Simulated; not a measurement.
## CrI2: which magnetic order is lowest

A self-consistent run ends on one state, which hangs on the start. Several orders of CrI2 are therefore started and their energies compared.

Main program and level: unnamed code; PBEsol with U = 3.5 eV on Cr d; plane-wave spin-polarised DFT, collinear, default PAW files, self-consistent single point.

### Step 1. The starting structure

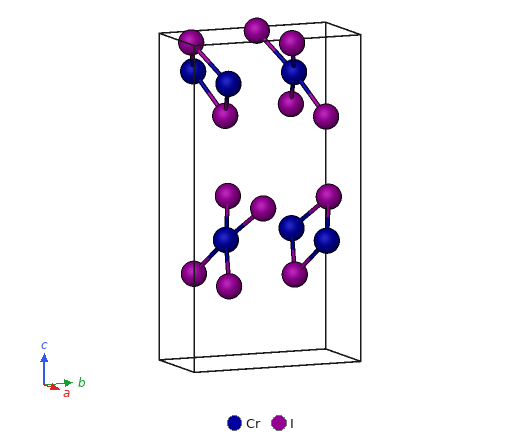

The starting structure, seen slightly off an axis (chromium blue, iodine purple). This picture shows the conventional cell, with its axes. Some periodic images of atoms are drawn too.

Structure file:

```cif
data_structure
_symmetry_space_group_name_H-M 'Cmc2_1'
_symmetry_Int_Tables_number 36
_cell_length_a 3.9512
_cell_length_b 8.0419
_cell_length_c 14.6575
_cell_angle_alpha 90.000
_cell_angle_beta 90.000
_cell_angle_gamma 90.000
_cell_volume 465.74
loop_
_atom_site_label
_atom_site_type_symbol
_atom_site_symmetry_multiplicity
_atom_site_Wyckoff_symbol
_atom_site_fract_x
_atom_site_fract_y
_atom_site_fract_z
_atom_site_occupancy
Cr1 Cr 4 a 0.00000 0.20465 0.87641 1
I1 I 4 a 0.50000 0.29110 0.75659 1
I2 I 4 a 0.00000 0.41319 0.48799 1
```

### Step 2. Start 1: ferro ++

The first start has every moment pointing the same way.

Input file input.yaml:

```yaml
crystal:
  lattice:
    - [1.975581, -4.020933, 0.0]
    - [1.975581, 4.020933, 0.0]
    - [0.0, 0.0, 14.657472]
  atoms:
    - { symbol: Cr, position: [0.795347, 0.204653, 0.123586], spin: 3.0 }
    - { symbol: Cr, position: [0.204653, 0.795347, 0.623586], spin: 3.0 }
    - { symbol: I, position: [0.208901, 0.791099, 0.243408] }
    - { symbol: I, position: [0.791099, 0.208901, 0.743408] }
    - { symbol: I, position: [0.586805, 0.413195, 0.512006] }
    - { symbol: I, position: [0.413195, 0.586805, 0.012006] }
magnetization:
  spin_polarized: true
kpoints:
  mp_grid: { grid: [10, 10, 2] }
hamiltonian:
  xc: pbesol
  hubbard:
    sites: [{ species: Cr, l: d, u_eff: 3.5 }]
    projectors: ortho-atomic
scf:
  occupations: { method: fermi_dirac, width: 0.05 }
checkpoint:
  write: ground.run
  compress: false
  write_wavefunctions: false
  write_every: 100000
```

Launch:

```console
dft run input.yaml --threads 4 --pin off --max-ram 15360MiB --backend cpu --events-out ev --progress --plain --runs-dir out
```

Numbers of over 12 decimals in the logs are rounded to 6 here.

The program printed:

```text
Engine: dft, aarch64-unknown-linux-gnu
Pseudopotentials: kind: paw
Pseudopotential: Cr, paw, valence charge 14, recommended cutoff 420 eV (normal), Cr.paw
Pseudopotential: I, paw, valence charge 17, recommended cutoff 420 eV (normal), I.paw
Functional definition: PBEsol
  exchange = pbesol_x
  correlation = pbesol_c
Crystal: 6 atoms, lattice volume = 232.869 Å³
Basis set: ecut = 420 eV, 4587 PW (Γ)
Bands: 62, of which v1, the nominal top of the filled ones, is band 48 counted from 1 (47 counted from 0)
Symmetry: 4 space group operations
Space group: Cmc21 (ITA 36), of the structure as read, at distance tolerance 6.2e-5 Å
Magnetic group: BNS 36.172 (UNI 270), of the structure as read, at distance tolerance 6.2e-5 Å
k-points: 62 of 200
Non-local potential: Cr, projectors of the file, l = 0: 3, l = 1: 2, l = 2: 3, l = 3: 1
Non-local potential: I, projectors of the file, l = 0: 2, l = 1: 2, l = 2: 2, l = 3: 2
PAW form: soft (Blöchl's): semilocal exchange-correlation on the pseudo side does not see the compensation charge
PAW frozen core: Cr, regenerated for the run's functional, and the local potential with it (the file was generated under x = pbe(κ = 0.804, μ = 0.219515), c = pbe(β = 0.066725))
PAW frozen core: I, regenerated for the run's functional, and the local potential with it (the file was generated under x = pbe(κ = 0.804, μ = 0.219515), c = pbe(β = 0.066725))
PAW one-centre angular grid: Cr, 590 points (default); XC on 64 Gauss nodes
PAW one-centre angular grid: I, 590 points (default); XC on 64 Gauss nodes
Initial density: superposition of atomic densities (chi_scale 0.1, normalization cell, long waves kept (reshape's long-wave potential 0.14 eV rms))
Starting moments: Σ|m| = 6 μB on 2 of 6 sites
Initial wavefunctions: pseudopotential atomic-orbital guess
Functional: x = pbesol(κ = 0.804, μ = 0.123457), c = pbesol(β = 0.046)
SCF iter   1: F=—  HF=-36425.470584 eV  |F-HF|=—  |Δ(HF+E_count)|=         —  Δρ=4.32e-2 (↑4.32e-2 ↓2.14e-2)  dr2=8.57e0  dr2_m=1.73e0  M=8.000 μB ∫|m|=9.209 μB  β_m=1.00  ethr=3.10e-3  ⟨swp⟩=7.8  Hψ=31892  notcnv=0  defer=113
preconditioner: auto → Resta (q_TF=auto, 2.354 Å⁻¹)  ε∞=4.3  [insulator: Δε(μ)=0.259 eV  Ē_g=8.412 eV  σ=0.050 eV  W_gap=0.83  n_scr=56 (ndim 8)  ℏωp=15.4 eV  f_vac=0.167  D(μ)=0.15/eV (n_scr^D=0)  ε∞_Penn≈4.3]
spin=Collinear: Resta preconditioning applied to the charge; magnetization (m = ρ↑ − ρ↓) channel mixes plain (no charge-response kernel on spin).
SCF iter   2: F=—  HF=-36425.211467 eV  |F-HF|=—  |Δ(HF+E_count)|=   2.59e-1  Δρ=1.36e-2 (↑1.36e-2 ↓7.90e-3)  dr2=1.39e0  dr2_m=5.72e-2  M=8.000 μB ∫|m|=9.332 μB  β_m=1.00  ethr=3.10e-3  ⟨swp⟩=3.2  Hψ=13257  notcnv=0  defer=701
SCF iter   3: F=—  HF=-36425.736417 eV  |F-HF|=—  |Δ(HF+E_count)|=   5.25e-1  Δρ=7.00e-3 (↑7.00e-3 ↓5.40e-3)  dr2=3.54e-1  dr2_m=3.55e-3  M=8.000 μB ∫|m|=9.358 μB  β_m=1.00  ethr=1.44e-3  ⟨swp⟩=2.5  Hψ=9659  notcnv=0  defer=701
SCF iter   4: F=—  HF=-36425.991737 eV  |F-HF|=—  |Δ(HF+E_count)|=   2.55e-1  Δρ=2.50e-3 (↑2.50e-3 ↓1.77e-3)  dr2=2.29e-2  dr2_m=2.56e-3  M=8.000 μB ∫|m|=9.367 μB  β_m=1.00  ethr=3.69e-4  ⟨swp⟩=3.4  Hψ=12825  notcnv=0  defer=686
SCF iter   5: F=—  HF=-36426.151787 eV  |F-HF|=—  |Δ(HF+E_count)|=   1.60e-1  Δρ=1.64e-3 (↑1.64e-3 ↓5.64e-4)  dr2=1.55e-2  dr2_m=9.21e-4  M=8.000 μB ∫|m|=9.321 μB  β_m=0.30  ethr=2.38e-5  ⟨swp⟩=2.6  Hψ=14605  notcnv=0  defer=684
SCF iter   6: F=—  HF=-36426.246123 eV  |F-HF|=—  |Δ(HF+E_count)|=   9.43e-2  Δρ=7.75e-4 (↑7.75e-4 ↓4.50e-4)  dr2=3.81e-3  dr2_m=3.18e-4  M=8.000 μB ∫|m|=9.307 μB  β_m=0.30  ethr=1.61e-5  ⟨swp⟩=2.1  Hψ=9067  notcnv=0  defer=681
SCF iter   7: F=—  HF=-36426.298654 eV  |F-HF|=—  |Δ(HF+E_count)|=   5.25e-2  Δρ=1.58e-3 (↑1.58e-3 ↓7.42e-4)  dr2=1.58e-2  dr2_m=7.43e-4  M=8.000 μB ∫|m|=9.323 μB  β_m=1.00  ethr=3.97e-6  ⟨swp⟩=2.7  Hψ=14891  notcnv=0  defer=681
SCF iter   8: F=—  HF=-36426.319795 eV  |F-HF|=—  |Δ(HF+E_count)|=   2.11e-2  Δρ=5.72e-4 (↑5.72e-4 ↓3.63e-4)  dr2=2.47e-4  dr2_m=4.40e-4  M=8.000 μB ∫|m|=9.268 μB  β_m=0.30  ethr=3.97e-6  ⟨swp⟩=2.3  Hψ=12227  notcnv=0  defer=677
SCF iter   9: F=—  HF=-36426.335307 eV  |F-HF|=—  |Δ(HF+E_count)|=   1.55e-2  Δρ=8.60e-4 (↑8.60e-4 ↓2.14e-4)  dr2=1.53e-3  dr2_m=5.98e-4  M=8.000 μB ∫|m|=9.245 μB  β_m=0.30  ethr=2.57e-7  ⟨swp⟩=2.1  Hψ=12980  notcnv=0  defer=671
SCF iter  10: F=—  HF=-36426.343678 eV  |F-HF|=—  |Δ(HF+E_count)|=   8.37e-3  Δρ=6.23e-4 (↑6.23e-4 ↓2.17e-4)  dr2=6.71e-4  dr2_m=3.74e-4  M=8.000 μB ∫|m|=9.233 μB  β_m=0.30  ethr=2.57e-7  ⟨swp⟩=2.2  Hψ=12015  notcnv=0  defer=668
[...]
SCF iter  13: F=—  HF=-36426.352426 eV  |F-HF|=—  |Δ(HF+E_count)|=   1.48e-3  Δρ=2.47e-4 (↑2.19e-4 ↓2.47e-4)  dr2=3.05e-6  dr2_m=1.15e-4  M=8.000 μB ∫|m|=9.204 μB  β_m=0.30  ethr=1.30e-7  ⟨swp⟩=2.1  Hψ=11624  notcnv=0  defer=666
SCF iter  14: F=—  HF=-36426.353303 eV  |F-HF|=—  |Δ(HF+E_count)|=   8.77e-4  Δρ=2.70e-4 (↑2.70e-4 ↓1.96e-4)  dr2=2.51e-5  dr2_m=1.15e-4  M=8.000 μB ∫|m|=9.195 μB  β_m=0.30  ethr=3.17e-9  ⟨swp⟩=2.6  Hψ=13632  notcnv=0  defer=668
Mixer restart at iter 14: flushing history
spin-set hold released at iteration 14 (site moments contracting): the magnetisation degrees of freedom join the quasi-Newton model from the next iteration; the mixer history was flushed
SCF iter  15: F=—  HF=-36426.353861 eV  |F-HF|=—  |Δ(HF+E_count)|=   5.57e-4  Δρ=2.79e-4 (↑2.79e-4 ↓1.57e-4)  dr2=6.15e-5  dr2_m=1.01e-4  M=8.000 μB ∫|m|=9.188 μB  β_m=0.52  ethr=3.17e-9  ⟨swp⟩=2.9  Hψ=13327  notcnv=0  defer=668
SCF iter  16: F=—  HF=-36426.354772 eV  |F-HF|=—  |Δ(HF+E_count)|=   9.12e-4  Δρ=1.08e-4 (↑1.08e-4 ↓8.97e-5)  dr2=2.53e-5  dr2_m=1.06e-5  M=8.000 μB ∫|m|=9.165 μB  β_m=0.60  ethr=3.17e-9  ⟨swp⟩=4.0  Hψ=17255  notcnv=0  defer=668
SCF iter  17: F=—  HF=-36426.354824 eV  |F-HF|=—  |Δ(HF+E_count)|=   5.13e-5  Δρ=9.54e-5 (↑9.54e-5 ↓2.77e-5)  dr2=1.83e-5  dr2_m=7.52e-6  M=8.000 μB ∫|m|=9.156 μB  β_m=0.65  ethr=3.17e-9  ⟨swp⟩=2.9  Hψ=13560  notcnv=0  defer=668
SCF iter  18: F=—  HF=-36426.354830 eV  |F-HF|=—  |Δ(HF+E_count)|=   6.38e-6  Δρ=1.75e-5 (↑1.75e-5 ↓1.65e-5)  dr2=2.14e-7  dr2_m=5.66e-7  M=8.000 μB ∫|m|=9.154 μB  β_m=0.83  ethr=3.17e-9  ⟨swp⟩=2.6  Hψ=13203  notcnv=0  defer=668
iter 19 met the thresholds in force, and the SCF goes on: an eigenvalue changes by 0.55 meV, over its tolerance of 0.50 meV (output.eigenvalues, Limitations)
SCF iter  19: F=-36426.354832 eV  HF=-36426.354832 eV  |F-HF|=1.88e-8  |Δ(HF+E_count)|=   1.46e-6  Δρ=4.41e-6 (↑4.41e-6 ↓2.74e-6)  dr2=2.12e-8  dr2_m=2.46e-8  M=8.000 μB ∫|m|=9.152 μB  β_m=0.89  ethr=1.04e-10  ⟨swp⟩=3.6  Hψ=17488  notcnv=0
SCF iter  20: F=-36426.354832 eV  HF=-36426.354832 eV  |F-HF|=3.16e-9  |Δ(HF+E_count)|=   4.38e-8  Δρ=1.20e-6 (↑1.20e-6 ↓3.58e-7)  dr2=7.09e-9  dr2_m=6.95e-10  M=8.000 μB ∫|m|=9.152 μB  ethr=2.21e-11  ⟨swp⟩=1.0  Hψ=22033  notcnv=0
SCF 1 converged in 20 iterations: F = -36426.354832 eV  dr2 = 7.09e-9
  greatest PAW one-centre occupation: 1.000 electrons in one spin orbital (limit 2), on the Cr atom at site 1 (counted from 0), in its partial waves of l = 0
SCF converged after 20 iterations
an eigenvalue changed by more than its tolerance at an iteration that met the thresholds in force, so the SCF went on 1 time: the last check found none over its tolerance
Magnetization: 8.0000 μB (52.0000 up, 44.0000 down)
Absolute magnetization: 9.1545 μB (∫|ρ↑−ρ↓|, with the PAW one-centre terms)
Spin contamination: 0.2417 ħ² per cell (⟨S²⟩ above its minimum at these occupations)
Per-site moments (μB) at R_I (Å): [(3.772119, 1.127473), (3.772119, 1.127473), (-0.093260, 1.127473), (-0.093260, 1.127473), (-0.088842, 1.127860), (-0.088842, 1.127860)]
Free energy (F): -36426.354832 eV
Harris-Foulkes:  -36426.354832 eV  (|F-HF|=3.16e-9)
Internal energy: -36426.354831 eV  (E = F + TS)
E sigma→0 (E₀):  -36426.354831 eV
Entropy (-TS):   -0.000001 eV (-0.000 meV/atom)
Fermi energy:    5.151040 eV
--- Per-component energies (eV) ---
  E_band       = -2264.451647
  E_kinetic    = 1436.696507
  E_local      = -14108.820401  (includes V_loc(G=0)·N_el)
  E_nonlocal   = -179.140833
  E_hartree    = 6810.080366
  E_xc         = -777.726248
  E_vxc        = -857.874544  (∫ρ·V_xc dr)
  E_hubbard    = 1.933498  (on-site DFT+U / exact-exchange correction)
  E_vhub       = -12.735770  (the Hubbard potential's part of the band-sum identity)
  E_paw        = -21292.788882  (= ΣΔE_a)
  E_vpaw       = -2162.742528  (= ΣTr[D̂ρ^β])
  E_aug_tail   = 0.000770  (compensation charges beyond the density's cutoff)
  E_ewald      = -8318.558175
  E_core_change = 1.968567  (= ΣΔE_core)
  E_smearing   = -0.000001  (= −TS)
  E_closure    = 0.000000  (closes the sum)
  Σ components = -36426.354832   (vs F -36426.354832, Δ=0.00e0)
Occupation matrices written to <dir>
```

It took 89 s on 4 threads of Arm Neoverse V1, shared host; peak memory 1.7 GiB.

Reading the cycles: dr2 is the Hartree energy of the density residual (eV), the measure of convergence; HF is the Harris–Foulkes estimate of the energy, which meets the free energy F at convergence.

Site moment by atom:

```
atom  site moment (μB)
 Cr1              3.77
 Cr2              3.77
  I3             -0.09
  I4             -0.09
  I5             -0.09
  I6             -0.09
```

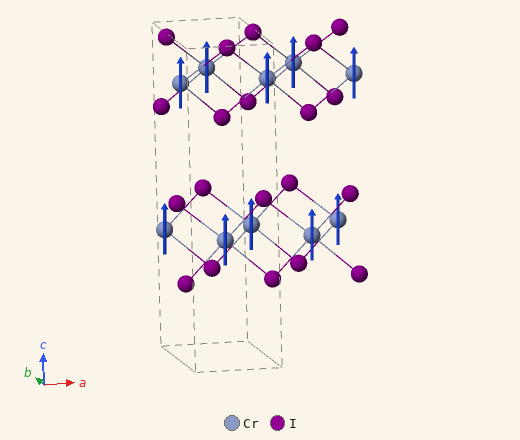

Site moment as arrows, the longest 3.77 μB. Up and down stand for the sign. Arrows give size and sign along the axis of quantisation, drawn up and down the page. 2×1×1 conventional cells are drawn. Some periodic images of atoms are drawn too.

The run ends ferromagnetic, with moments up to 3.77 μB.

### Step 3. Run 2 (antiferro q=(0,1/2,0) +−+−)

Wavevectors q are in fractions of the reciprocal vectors of the first cell as typed.

Opposed moments come next; the k mesh has the same density, so that energies compare.

To compare like with like, the orbital state of the lowest run so far is carried over.

The cell is doubled to 12 atoms to hold this order.

Input file input.yaml:

```yaml
crystal:
  lattice:
    - [1.975581, -4.020933, 0.0]
    - [3.951162, 8.041866, 0.0]
    - [0.0, 0.0, 14.657472]
  atoms:
    - { symbol: Cr, position: [0.795347, 0.1023265, 0.123586], spin: 3.0 }
    - { symbol: Cr, position: [0.795347, 0.6023265, 0.123586], spin: -3.0 }
    - { symbol: Cr, position: [0.204653, 0.3976735, 0.623586], spin: 3.0 }
    - { symbol: Cr, position: [0.204653, 0.8976735, 0.623586], spin: -3.0 }
    - { symbol: I, position: [0.208901, 0.3955495, 0.243408] }
    - { symbol: I, position: [0.208901, 0.8955495, 0.243408] }
    - { symbol: I, position: [0.791099, 0.1044505, 0.743408] }
    - { symbol: I, position: [0.791099, 0.6044505, 0.743408] }
    - { symbol: I, position: [0.586805, 0.2065975, 0.512006] }
    - { symbol: I, position: [0.586805, 0.7065975, 0.512006] }
    - { symbol: I, position: [0.413195, 0.2934025, 0.012006] }
    - { symbol: I, position: [0.413195, 0.7934025, 0.012006] }
magnetization:
  spin_polarized: true
kpoints:
  mp_grid: { grid: [10, 5, 2] }
hamiltonian:
  xc: pbesol
  hubbard:
    occupation_matrices:
      a0_more:
        matrix:
          - [0.994, 0.0, 0.002, -0.0007, 0.0]
          - [0.0, 0.5638, 0.0, 0.0, 0.2063]
          - [0.002, 0.0, 0.9905, 0.0048, 0.0]
          - [-0.0007, 0.0, 0.0048, 0.9895, 0.0]
          - [0.0, 0.2063, 0.0, 0.0, 0.8971]
      a0_less:
        matrix:
          - [0.0314, 0.0, -0.0047, -0.0028, 0.0]
          - [0.0, 0.1465, 0.0, 0.0, -0.0572]
          - [-0.0047, 0.0, 0.0349, -0.0058, 0.0]
          - [-0.0028, 0.0, -0.0058, 0.0395, 0.0]
          - [0.0, -0.0572, 0.0, 0.0, 0.0564]
      a1_more:
        matrix:
          - [0.994, 0.0, -0.002, -0.0007, 0.0]
          - [0.0, 0.5638, 0.0, 0.0, -0.2063]
          - [-0.002, 0.0, 0.9905, -0.0048, 0.0]
          - [-0.0007, 0.0, -0.0048, 0.9895, 0.0]
          - [0.0, -0.2063, 0.0, 0.0, 0.8971]
      a1_less:
        matrix:
          - [0.0314, 0.0, 0.0047, -0.0028, 0.0]
          - [0.0, 0.1465, 0.0, 0.0, 0.0572]
          - [0.0047, 0.0, 0.0349, 0.0058, 0.0]
          - [-0.0028, 0.0, 0.0058, 0.0395, 0.0]
          - [0.0, 0.0572, 0.0, 0.0, 0.0564]
    sites:
      - { site: 0, l: d, u_eff: 3.5, starting_ns: [{ spin: up, occupation_matrix: a0_more }, { spin: down, occupation_matrix: a0_less }] }
      - { site: 1, l: d, u_eff: 3.5, starting_ns: [{ spin: up, occupation_matrix: a0_less }, { spin: down, occupation_matrix: a0_more }] }
      - { site: 2, l: d, u_eff: 3.5, starting_ns: [{ spin: up, occupation_matrix: a1_more }, { spin: down, occupation_matrix: a1_less }] }
      - { site: 3, l: d, u_eff: 3.5, starting_ns: [{ spin: up, occupation_matrix: a1_less }, { spin: down, occupation_matrix: a1_more }] }
    projectors: ortho-atomic
scf:
  occupations: { method: fermi_dirac, width: 0.05 }
  lower_state_search: "off"
checkpoint:
  write: ground.run
  compress: false
  write_wavefunctions: false
  write_every: 100000
```

The program printed:

```text
[...]
Crystal: 12 atoms, lattice volume = 465.737 Å³
Basis set: ecut = 420 eV, 9115 PW (Γ)
Bands: 123, of which v1, the nominal top of the filled ones, is band 96 counted from 1 (95 counted from 0)
Symmetry: 2 space group operations
[...]
k-points: 52 of 100
[...]
Starting moments: Σ|m| = 12 μB on 4 of 12 sites
Starting magnetic order: antiferromagnet; a translation exchanges its spin sublattices: spin-degenerate at every k-point
[...]
SCF iter   1: F=—  HF=-72852.464202 eV  |F-HF|=—  |Δ(HF+E_count)|=         —  Δρ=3.06e-2 (↑3.06e-2 ↓3.06e-2)  dr2=1.17e1  dr2_m=2.89e0  M=0.000 μB ∫|m|=17.478 μB  β_m=1.00  ethr=3.10e-3  ⟨swp⟩=6.5  Hψ=25425  notcnv=0  defer=288
[...]
SCF iter  13: F=-72852.666453 eV  HF=-72852.666453 eV  |F-HF|=6.08e-8  |Δ(HF+E_count)|=   6.86e-7  Δρ=1.60e-6 (↑1.60e-6 ↓1.60e-6)  dr2=4.76e-8  dr2_m=3.82e-9  M=0.000 μB ∫|m|=17.946 μB  ethr=5.21e-11  ⟨swp⟩=3.0  Hψ=13519  notcnv=0
SCF 1 converged in 13 iterations: F = -72852.666453 eV  dr2 = 4.76e-8
[...]
SCF converged after 13 iterations
Magnetization: 0.0000 μB (96.0000 up, 96.0000 down)
Absolute magnetization: 17.9425 μB (∫|ρ↑−ρ↓|, with the PAW one-centre terms)
[...]
Per-site moments (μB) at R_I (Å): [(3.754462, 1.127473), (-3.754462, 1.127473), (3.754462, 1.127473), (-3.754462, 1.127473), (-0.00380837, 1.127473), (0.00380837, 1.127473), (-0.00380837, 1.127473), (0.00380837, 1.127473), (0.00512872, 1.127860), (-0.00512872, 1.127860), (0.00512872, 1.127860), (-0.00512872, 1.127860)]
Free energy (F): -72852.666453 eV
[...]
Internal energy: -72852.666453 eV  (E = F + TS)
E sigma→0 (E₀):  -72852.666453 eV
Entropy (-TS):   -0.000000 eV (-0.000 meV/atom)
Fermi energy:    5.044383 eV
[...]
--- Specified on-site occupations, and those of the state reported ---
  electrons in the specified blocks: 18.9744 specified, 18.9836 found
  site 0 (l=d) ↑: largest change of an orbital's occupation 0.0033; electrons 4.4349 specified, 4.4318 found; spectral distance 0.0031
[...]
site 1 (l=d) ↓: largest change of an orbital's occupation 0.0033; electrons 4.4349 specified, 4.4318 found; spectral distance 0.0031
[...]
Occupation matrices written to <dir>
```

Run time: 2 min. Hardware: 4 threads; peak memory 4.3 GiB; 8.1 min of CPU time.

Site moment by atom:

```
atom  site moment (μB)
 Cr1              3.75
 Cr2             -3.75
 Cr3              3.75
 Cr4             -3.75
  I5              0.00
  I6              0.00
  I7              0.00
  I8              0.00
  I9              0.01
 I10             -0.01
 I11              0.01
 I12             -0.01
```

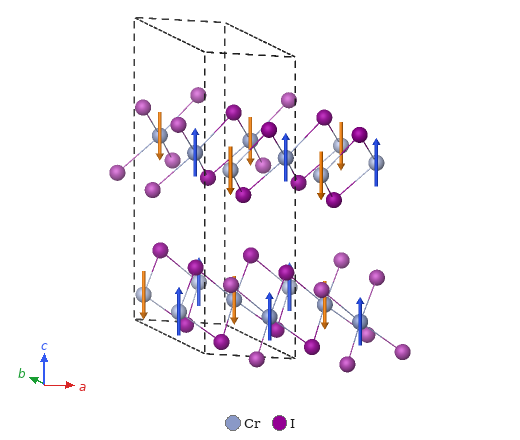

Site moment as arrows, the longest 3.75 μB. Up and down stand for the sign. Arrows give size and sign along the axis of quantisation, drawn up and down the page. The two directions have two colours. 2×1×1 cells are drawn. Some periodic images of atoms are drawn too.

The run ends antiferromagnetic, with moments up to 3.75 μB, 3.60 meV an atom above the first run in free energy.

(Part 1 of 2 ends here.)

[Logs and program files are shortened in this print: banners, set-up blocks, solver, clock and traceback lines can be left out without a mark of their own.]

[Logs are printed without paths, hosts, clocks, repeated set-up lines and the standing remarks that a program may print on its own settings, such as how far it seeks lower states.]

[Hosts, paths, dates, database ids (printed as entryN), source tags and the programs' standing remarks are cut or masked in the printed files.]

[Where a cell is said to come from a database of computed structures, the database is the Materials Project.]
